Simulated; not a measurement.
# SiO₂: does the functional matter for S of holes?

SiO₂ (space group P3₂21, No. 154), a = 4.950 Å and c = 5.442 Å. The same cell, computed in the unnamed code with PBEsol and r²SCAN; rigid bands, constant relaxation time.

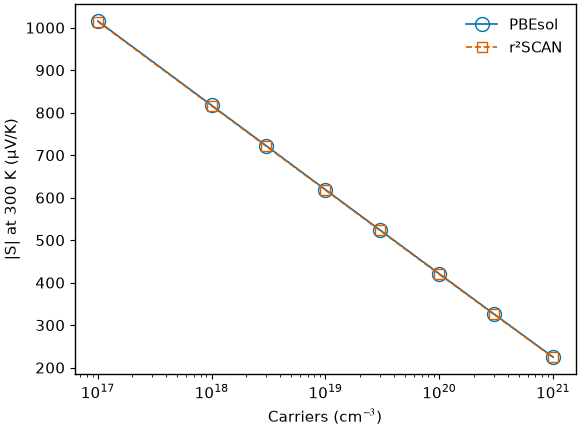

| functional | gap (eV) | |S| at 10²⁰ cm⁻³ (µV/K) |
| --- | --- | --- |
| PBEsol | 5.72 | 421 |
| r²SCAN | 6.49 | 420 |

The gap ranges from 5.72 to 6.49 eV, but |S| of holes at 10²⁰ cm⁻³ differs by only 1 µV/K: with one kind of carrier S depends on the shape of its own band edge, not on the gap. A crystal with so wide a gap can hardly be doped like this; the curves show what its bands alone would give.

Wall times in the study that this comes from, which may hold more runs than are used here (unnamed code, SiO2, 9 atoms, k-mesh 6×6×4, cutoff 600 eV), all on 4 threads of Arm Neoverse V1, shared host:

| run | level | dense mesh | runs | wall time |
| --- | --- | --- | --- | --- |
| SCF | PBEsol | – | 1 | 3.7 s |
| cell relaxation | PBEsol | – | 2 | 23 to 28 s each |
| SCF, dense-mesh levels and bands, from a saved state | PBEsol | 12×12×8 | 1 | 36 s |
| SCF and states at listed k-points, from a saved state | PBEsol | – | 3 | 7.5 to 35 s each |
| SCF | r2SCAN | – | 1 | 8.2 s |
| SCF, dense-mesh levels and bands, from a saved state | r2SCAN | 12×12×8 | 1 | 50 s |
| SCF and states at listed k-points, from a saved state | r2SCAN | – | 3 | 11 to 49 s each |

Each time is that of one step. Some steps read the files of earlier runs, which need not all be listed here.
